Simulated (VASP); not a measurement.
# FePSe3: structure and properties in VASP, part 3 of 5

What structure and properties does r2SCAN give FePSe3, and how near are they to the measured ones? The start is a computed cell from the Materials Project.

VASP 6.6.1; r2SCAN, spin-polarised from a ferromagnetic start; plane waves and PAW (Fe, P, Se).

Still holding for the runs below: The magnetic state follows from one typed start and may not be the lowest. Experiment finds antiferromagnetic order in this phase (below 122 K, arxiv:2207.08589), so this ferromagnetic run describes another state.

So far. Step 2 (Relaxing cell and atoms (r2SCAN)): It ends with a largest force of 0.007 eV/Å and a pressure of 0.02 GPa. The relaxed cell has a = 6.267, c = 20.468 Å (conventional setting).

**3. Second relaxation**

The basis stayed that of the start cell while the cell moved. A rerun from the cell reached resets it; the error of the finite cutoff stays. The mesh changes with the cell too.

Contents of INCAR:

```
SYSTEM = FePSe3
PREC = Accurate
ENCUT = 400
EDIFF = 1E-06
NELM = 100
ISMEAR = 0
SIGMA = 0.05
LREAL = .FALSE.
ALGO = Normal
METAGGA = R2SCAN
LASPH = .TRUE.
NBANDS = 50
ISPIN = 2
MAGMOM = 3 3 0 0 0 0 0 0 0 0
LMAXMIX = 4
LORBIT = 11
LWAVE = .FALSE.
LCHARG = .FALSE.
KPAR = 8
IBRION = 2
NSW = 60
ISIF = 3
EDIFFG = -0.01
```

Contents of POSCAR:

```
FePSe3
1.0
    3.1337250483      1.8092555378      6.8225313530
   -3.1337237818      1.8092577314      6.8225313530
   -0.0000012665     -3.6185132692      6.8225313530
Fe P Se
2 2 6
Direct
    0.1667007289      0.1667007289      0.1667007289
    0.8332992711      0.8332992711      0.8332992711
    0.4462636254      0.4462636254      0.4462636254
    0.5537363746      0.5537363746      0.5537363746
    0.7603686243      0.0796234586      0.4199145506
    0.0796234586      0.4199145506      0.7603686243
    0.4199145506      0.7603686243      0.0796234586
    0.2396313757      0.9203765414      0.5800854494
    0.9203765414      0.5800854494      0.2396313757
    0.5800854494      0.2396313757      0.9203765414
```

Contents of KPOINTS:

```
Automatic mesh
0
Gamma
4 4 4
0 0 0
```

PAW data sets: Fe, P and Se (PBE family, release 64).

Run with:

```console
mpirun -np 8 vasp_std
```

Output:

```text
[banner, memory and clock lines left out]
running    8 mpi-ranks, on    1 nodes
 distrk:  each k-point on    1 cores,    8 groups
 distr:  one band on    1 cores,    1 groups

 POSCAR found type information on POSCAR FeP Se
 POSCAR found :  3 types and      10 ions
 [... a notice as in an earlier step ...]

 [... a notice as in an earlier step ...]

 LDA part: xc-table for (None), standard interpolation
 POSCAR, INCAR and KPOINTS ok, starting setup
 FFT: planning ... GRIDC
 FFT: planning ... GRID_SOFT
 FFT: planning ... GRID
 WAVECAR not read
 entering main loop
       N       E                     dE             d eps       ncg     rms          rms(c)
DAV:   1     0.314012979447E+03    0.31401E+03   -0.21058E+04  2800   0.926E+02
DAV:   2    -0.993195970880E+02   -0.41333E+03   -0.38262E+03  2924   0.229E+02
DAV:   3    -0.147402492888E+03   -0.48083E+02   -0.45902E+02  3688   0.913E+01
DAV:   4    -0.149262668280E+03   -0.18602E+01   -0.18372E+01  3432   0.204E+01
DAV:   5    -0.149329812341E+03   -0.67144E-01   -0.67053E-01  3728   0.354E+00    0.296E+01
DAV:   6    -0.163780539597E+03   -0.14451E+02   -0.15642E+02  3766   0.105E+02    0.787E+01
DAV:   7    -0.133236048327E+03    0.30544E+02   -0.51069E+01  3448   0.977E+01    0.143E+01
DAV:   8    -0.134812460853E+03   -0.15764E+01   -0.67643E+00  3534   0.120E+01    0.889E+00
DAV:   9    -0.134805815041E+03    0.66458E-02   -0.54223E-01  3976   0.458E+00    0.493E+00
DAV:  10    -0.135024552860E+03   -0.21874E+00   -0.23693E-01  3928   0.364E+00    0.364E+00
DAV:  11    -0.134990606221E+03    0.33947E-01   -0.74122E-02  3760   0.329E+00    0.182E+00
DAV:  12    -0.134984729878E+03    0.58763E-02   -0.31361E-02  4070   0.201E+00    0.775E-01
DAV:  13    -0.134981419139E+03    0.33107E-02   -0.19070E-02  4236   0.151E+00    0.216E-01
DAV:  14    -0.134982318766E+03   -0.89963E-03   -0.40601E-03  4134   0.350E-01    0.110E-01
DAV:  15    -0.134982413207E+03   -0.94441E-04   -0.29135E-04  3986   0.165E-01    0.549E-02
DAV:  16    -0.134982427591E+03   -0.14384E-04   -0.56720E-05  3398   0.413E-02    0.430E-02
DAV:  17    -0.134982432053E+03   -0.44617E-05   -0.94392E-06  3612   0.316E-02    0.236E-02
DAV:  18    -0.134982428724E+03    0.33285E-05   -0.11808E-05  3530   0.431E-02    0.461E-03
DAV:  19    -0.134982429145E+03   -0.42057E-06   -0.31052E-06  2648   0.108E-02
   1 F= -.13498243E+03 E0= -.13497964E+03  d E =-.134982E+03  mag=     8.0001
 curvature:   0.00 expect dE= 0.000E+00 dE for cont linesearch  0.000E+00
 trial: gam= 0.00000 g(F)=  0.303E-04 g(S)=  0.550E-04 ort = 0.000E+00 (trialstep = 0.100E+01)
 search vector abs. value=  0.853E-04
 reached required accuracy - stopping structural energy minimisation
```

The job ended after 2.9 min (8 MPI ranks of Intel Xeon 6975P-C (Granite Rapids), shared host; peak memory 4.6 GiB).

OUTCAR, selected parts (step 3):

```text
  LATTYP: Found a trigonal (rhomboedric) cell.
 ALAT       =     7.7227308863
 COS(alpha) =     0.6706863022

The static configuration has the point symmetry S_6 .

 Found     14 irreducible k-points:

   k-points           NKPTS =     14   k-points in BZ     NKDIM =     14   number of bands    NBANDS=     50

   dimension x,y,z NGX =    50 NGY =   50 NGZ =   50
   dimension x,y,z NGXF=   100 NGYF=  100 NGZF=  100

   ENCUT  =  400.0 eV  29.40 Ry    5.42 a.u.  12.59 12.59 12.59*2*pi/ulx,y,z

   NELECT =      62.0000    total number of electrons

 E-fermi :   3.5811

 spin component 1
 k-point     1 :       0.0000    0.0000    0.0000
  band No.  band energies     occupation
    ...
     31       2.0320      1.00000
     32       2.4079      1.00000
     33       2.4079      1.00000
     34       3.0989      1.00000
     35       3.0989      1.00000
     36       5.0834      0.00000
     37       5.4079      0.00000
     38       6.1400      0.00000
     39       6.1400      0.00000
     40       6.6312      0.00000
    ...

 k-point     2 :       0.2500    0.0000   -0.0000
  band No.  band energies     occupation
    ...
     31       1.6263      1.00000
     32       2.3195      1.00000
     33       2.5655      1.00000
     34       2.6331      1.00000
     35       2.9983      1.00000
     36       5.6098      0.00000
     37       5.7056      0.00000
     38       6.2062      0.00000
     39       6.4337      0.00000
     40       6.5180      0.00000
    ...

 k-point     3 :       0.5000    0.0000   -0.0000
  band No.  band energies     occupation
    ...
     31       1.8623      1.00000
     32       2.1291      1.00000
     33       2.4175      1.00000
     34       2.7732      1.00000
     35       3.0516      1.00000
     36       5.4809      0.00000
     37       5.5772      0.00000
     38       5.8805      0.00000
     39       6.4121      0.00000
     40       6.5803      0.00000
    ...

 k-point     4 :       0.2500    0.2500   -0.0000
  band No.  band energies     occupation
    ...
     31       1.5791      1.00000
     32       2.3961      1.00000
     33       2.5399      1.00000
     34       2.6165      1.00000
     35       2.9176      1.00000
     36       5.6009      0.00000
     37       5.7552      0.00000
     38       6.1643      0.00000
     39       6.5380      0.00000
     40       6.6494      0.00000
    ...

  Total        0.0375999      0.0375999      0.0925966      0.0000003      0.0000000      0.0000000
  in kB        0.2595613      0.2595613      0.6392166      0.0000019      0.0000000      0.0000000
  external PRESSURE =       0.3861131 kB  Pullay stress =       0.0000000 kB

  energy-cutoff  :      400.00
  volume of cell :      232.09
      direct lattice vectors                 reciprocal lattice vectors
     3.133725048  1.809255538  6.822531353     0.159554586  0.092118809  0.048857721
    -3.133723782  1.809257731  6.822531353    -0.159554521  0.092118920  0.048857721
    -0.000001267 -3.618513269  6.822531353    -0.000000064 -0.184237729  0.048857721

 POSITION                                       TOTAL-FORCE (eV/Angst)
 -----------------------------------------------------------------------------------
     -0.00000      0.00000      3.41196         0.000000      0.000000     -0.002199
     -0.00000     -0.00000     17.05563         0.000000      0.000000      0.002199
      0.00000     -0.00000      9.13394         0.000000      0.000000     -0.004686
     -0.00000      0.00000     11.33365         0.000000      0.000000      0.004686
      2.13327      0.00029      8.59575        -0.007542      0.006205      0.000666
     -1.06638     -1.84761      8.59575         0.009145      0.003429      0.000666
     -1.06689      1.84732      8.59575        -0.001603     -0.009634      0.000666
     -2.13327     -0.00029     11.87184         0.007542     -0.006205     -0.000666
      1.06638      1.84761     11.87184        -0.009145     -0.003429     -0.000666
      1.06689     -1.84732     11.87184         0.001603      0.009634     -0.000666
 -----------------------------------------------------------------------------------
    total drift:                               -0.000000      0.000000      0.000000

  FREE ENERGIE OF THE ION-ELECTRON SYSTEM (eV)
  ---------------------------------------------------
  free  energy   TOTEN  =      -134.9824291447 eV

  energy  without entropy=     -134.9768463648  energy(sigma->0) =     -134.97963775

 total charge
# of ion       s       p       d       tot
------------------------------------------
    1        0.308   0.334   6.020   6.662
    2        0.308   0.334   6.020   6.662
    3        1.008   1.402   0.000   2.410
    4        1.008   1.402   0.000   2.410
    5        1.475   2.371   0.050   3.896
    6        1.475   2.371   0.050   3.896
    7        1.475   2.371   0.050   3.896
    8        1.475   2.371   0.050   3.896
    9        1.475   2.371   0.050   3.896
   10        1.475   2.371   0.050   3.896
--------------------------------------------------
tot         11.485  17.697  12.341  41.524

 magnetization (x)
# of ion       s       p       d       tot
------------------------------------------
    1        0.030   0.019   3.446   3.496
    2        0.030   0.019   3.446   3.496
    3       -0.007  -0.003   0.000  -0.010
    4       -0.007  -0.003   0.000  -0.010
    5        0.009   0.088   0.000   0.098
    6        0.009   0.088   0.000   0.098
    7        0.009   0.088   0.000   0.098
    8        0.009   0.088   0.000   0.098
    9        0.009   0.088   0.000   0.098
   10        0.009   0.088   0.000   0.098
--------------------------------------------------
tot          0.104   0.563   6.894   7.561

[... 2 parts as in an earlier step ...]

[... 11 further parts left out ...]
```

Little changed from the start: no atom moved by 0.005 Å and no cell edge by 0.1 %.

Numbers from this step:

* irreducible k-points: 14
* free energy (TOTEN): -134.9824 eV
* energy at zero smearing: -134.9796 eV
* Fermi energy: 3.581 eV
* pressure: 0.03861 GPa
* moment of the cell, from the last line of the log: 8.000 μB
* SCF cycles over all ionic steps: 19

It ends with a largest force of 0.010 eV/Å and a pressure of 0.04 GPa. The volume moved by under 0.01 %: the run met its threshold at the first step.

**4. Density, ELF and potential (r2SCAN)**

A single point on the relaxed cell gives a clean self-consistent state, with density, ELF and potential written out.

Edit INCAR of step 3 so:

```diff
@@ -17,7 +17,5 @@
 LWAVE = .FALSE.
-LCHARG = .FALSE.
-KPAR = 8
-IBRION = 2
-NSW = 60
-ISIF = 3
-EDIFFG = -0.01
+LCHARG = .TRUE.
+ISIF = 2
+LELF = .TRUE.
+LVHAR = .TRUE.
```

POSCAR is that of step 3.

KPOINTS is that of step 3.

Run with:

```console
mpirun -np 8 vasp_std
```

Output:

```text
[banner, memory and clock lines left out]
running    8 mpi-ranks, on    1 nodes
 distrk:  each k-point on    8 cores,    1 groups
 distr:  one band on    1 cores,    8 groups

 POSCAR found type information on POSCAR FeP Se
 POSCAR found :  3 types and      10 ions
 [... a notice as in an earlier step ...]

 [... a notice as in an earlier step ...]

 LDA part: xc-table for (None), standard interpolation
|                                                                             |
|           W    W    AA    RRRRR   N    N  II  N    N   GGGG   !!!           |
|           W    W   A  A   R    R  NN   N  II  NN   N  G    G  !!!           |
|           W    W  A    A  R    R  N N  N  II  N N  N  G       !!!           |
|           W WW W  AAAAAA  RRRRR   N  N N  II  N  N N  G  GGG   !            |
|           WW  WW  A    A  R   R   N   NN  II  N   NN  G    G                |
|           W    W  A    A  R    R  N    N  II  N    N   GGGG   !!!           |
|                                                                             |
|     The number of bands has been changed from the values supplied in        |
|     The orbitals not found in the WAVECAR file will be initialized with     |
|     random numbers, which is usually adequate. For correlated               |
|     calculations, however, you should redo the groundstate calculation.     |
|     I found NBANDS = 50. Now, NBANDS = 56.                                  |
|                                                                             |

 POSCAR, INCAR and KPOINTS ok, starting setup
 FFT: planning ... GRIDC
 FFT: planning ... GRID_SOFT
 FFT: planning ... GRID
 WAVECAR not read
 entering main loop
       N       E                     dE             d eps       ncg     rms          rms(c)
DAV:   1     0.300757046068E+03    0.30076E+03   -0.20621E+04  3136   0.829E+02
DAV:   2    -0.104076532947E+03   -0.40483E+03   -0.36952E+03  3360   0.207E+02
DAV:   3    -0.147926105624E+03   -0.43850E+02   -0.42112E+02  4064   0.816E+01
DAV:   4    -0.149290957878E+03   -0.13649E+01   -0.13532E+01  3792   0.166E+01
DAV:   5    -0.149330771188E+03   -0.39813E-01   -0.39771E-01  4056   0.257E+00    0.296E+01
DAV:   6    -0.163820045727E+03   -0.14489E+02   -0.13924E+02  4176   0.937E+01    0.794E+01
DAV:   7    -0.133344224963E+03    0.30476E+02   -0.46999E+01  3872   0.878E+01    0.143E+01
DAV:   8    -0.134817235143E+03   -0.14730E+01   -0.55374E+00  4128   0.107E+01    0.905E+00
DAV:   9    -0.134807707040E+03    0.95281E-02   -0.48666E-01  4504   0.382E+00    0.498E+00
DAV:  10    -0.135035451040E+03   -0.22774E+00   -0.19380E-01  4328   0.315E+00    0.362E+00
DAV:  11    -0.134989629047E+03    0.45822E-01   -0.76273E-02  4256   0.329E+00    0.174E+00
DAV:  12    -0.134984552121E+03    0.50769E-02   -0.27391E-02  4576   0.172E+00    0.757E-01
DAV:  13    -0.134981434071E+03    0.31181E-02   -0.15635E-02  4800   0.132E+00    0.214E-01
DAV:  14    -0.134982309717E+03   -0.87565E-03   -0.38382E-03  4728   0.321E-01    0.106E-01
DAV:  15    -0.134982412468E+03   -0.10275E-03   -0.22233E-04  4424   0.124E-01    0.548E-02
DAV:  16    -0.134982427275E+03   -0.14807E-04   -0.45234E-05  3728   0.344E-02    0.425E-02
DAV:  17    -0.134982432013E+03   -0.47373E-05   -0.86248E-06  4152   0.260E-02    0.230E-02
DAV:  18    -0.134982428849E+03    0.31640E-05   -0.86972E-06  3984   0.361E-02    0.503E-03
DAV:  19    -0.134982429136E+03   -0.28683E-06   -0.29102E-06  3168   0.108E-02
   1 F= -.13498243E+03 E0= -.13497964E+03  d E =-.558267E-02  mag=     8.0001
```

The job ended after 2.8 min (8 MPI ranks; peak memory 1.6 GiB; 22 min of CPU time).

Parts of OUTCAR (step 4):

```text
The static configuration has the point symmetry S_6 .

 Found     14 irreducible k-points:

   k-points           NKPTS =     14   k-points in BZ     NKDIM =     14   number of bands    NBANDS=     56

   NELECT =      62.0000    total number of electrons

 E-fermi :   3.5812

 k-point     2 :       0.2500    0.0000   -0.0000
  band No.  band energies     occupation
    ...
     23       1.3347      1.00000
     24       1.6232      1.00000
     25       1.8146      1.00000
     26       3.4062      1.00000
     27       3.4723      0.99896
     28       3.7842      0.00000
     29       4.0221      0.00000
     30       4.5526      0.00000
     31       4.7821      0.00000
     32       5.0030      0.00000
    ...

 k-point     3 :       0.5000    0.0000   -0.0000
  band No.  band energies     occupation
    ...
     23       1.3775      1.00000
     24       1.4836      1.00000
     25       1.9184      1.00000
     26       3.0555      1.00000
     27       3.4508      0.99989
     28       3.7692      0.00000
     29       4.1313      0.00000
     30       4.6418      0.00000
     31       4.7137      0.00000
     32       4.8574      0.00000
    ...

  Total        0.0359555      0.0359555      0.0910391      0.0000003      0.0000000      0.0000000
  in kB        0.2482093      0.2482093      0.6284645      0.0000018      0.0000000      0.0000000
  external PRESSURE =       0.3749610 kB  Pullay stress =       0.0000000 kB

 POSITION                                       TOTAL-FORCE (eV/Angst)
 -----------------------------------------------------------------------------------
     -0.00000      0.00000      3.41196        -0.000000      0.000000     -0.002200
     -0.00000     -0.00000     17.05563        -0.000000      0.000000      0.002200
      0.00000     -0.00000      9.13394        -0.000000      0.000000     -0.004707
     -0.00000      0.00000     11.33365        -0.000000     -0.000000      0.004707
      2.13327      0.00029      8.59575        -0.007525      0.006204      0.000663
     -1.06638     -1.84761      8.59575         0.009135      0.003415      0.000663
     -1.06689      1.84732      8.59575        -0.001611     -0.009619      0.000663
     -2.13327     -0.00029     11.87184         0.007525     -0.006204     -0.000663
      1.06638      1.84761     11.87184        -0.009135     -0.003415     -0.000663
      1.06689     -1.84732     11.87184         0.001611      0.009619     -0.000663
 -----------------------------------------------------------------------------------
    total drift:                               -0.000000      0.000000      0.000000

  FREE ENERGIE OF THE ION-ELECTRON SYSTEM (eV)
  ---------------------------------------------------
  free  energy   TOTEN  =      -134.9824291355 eV

  energy  without entropy=     -134.9768464615  energy(sigma->0) =     -134.97963780

[... 17 parts as in an earlier step ...]

[... 3 further parts left out ...]
```

With spin, VASP writes an ELF for each channel.

Numbers from this step:

```
SCF cycles : 19
bands      : 56
pressure   : 0.03750 GPa
```

Valence electrons inside each PAW sphere by angular momentum. Sphere charges, by row:

```csv
atom,s (e),p (e),d (e),tot (e)
Fe1,0.308,0.334,6.02,6.662
Fe2,0.308,0.334,6.02,6.662
P3,1.008,1.402,0,2.41
P4,1.008,1.402,0,2.41
Se5,1.475,2.371,0.05,3.896
Se6,1.475,2.371,0.05,3.896
Se7,1.475,2.371,0.05,3.896
Se8,1.475,2.371,0.05,3.896
Se9,1.475,2.371,0.05,3.896
Se10,1.475,2.371,0.05,3.896
```

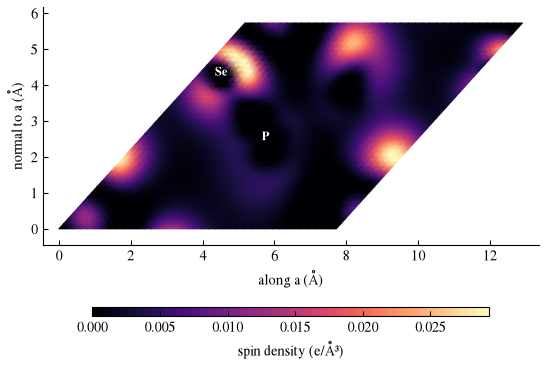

Spin density in the ac plane of the cell as run, not the conventional one, at fractional y = 0.420, with atoms of P and Se within 0.2 Å of it.

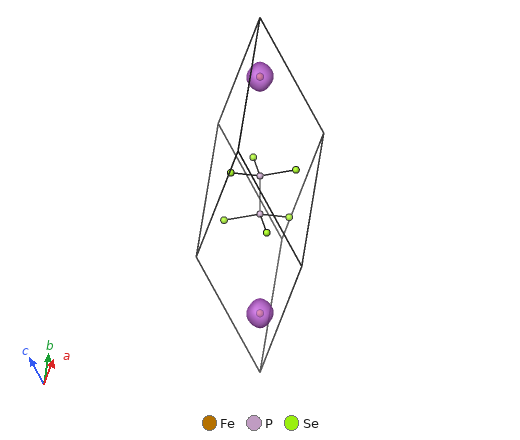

Surface of spin density = 0.44 e/Å³, which holds about 70 % of the integral of its size. Drawn on the cell as run, not the conventional one. Bonds to atoms that aren't drawn are left out.

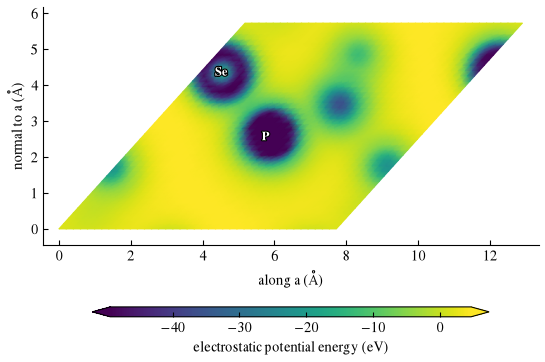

Electrostatic potential energy in the ac plane of the cell as run, not the conventional one, at fractional y = 0.420, with atoms of P and Se within 0.2 Å of it. With pseudopotentials it is smooth inside the atoms' cores, unlike the true potential.

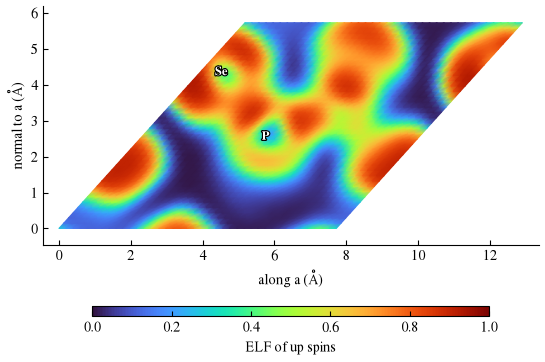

ELF of up spins in the ac plane of the cell as run, not the conventional one, at fractional y = 0.420, with atoms of P and Se within 0.2 Å of it. It is the smooth field of the valence electrons, not physical close to the nuclei.

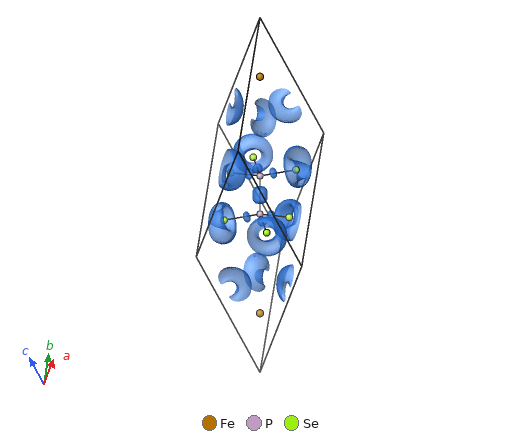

Surface of ELF of up spins = 0.85. Drawn on the cell as run, not the conventional one. Bonds to atoms that aren't drawn are left out.

In this run the pressure is 0.04 GPa, small enough to go on.

[end of part 3 of 5]

[Lines on the potential files, build, host, timing and source positions are cut from VASP's logs without a mark.]

[Logs are printed without paths, hosts, clocks, repeated set-up lines and the standing remarks that a program may print on its own settings, such as how far it seeks lower states.]

[Hosts, paths, dates, database ids (printed as entryN), source tags and the programs' standing remarks are cut or masked in the printed files.]

[A measured line is paired with the nearest computed mode of its activity, which favours agreement.]

[In band tables of VASP the shares of atoms and orbitals are scaled to a sum of 1 inside the atoms' spheres.]
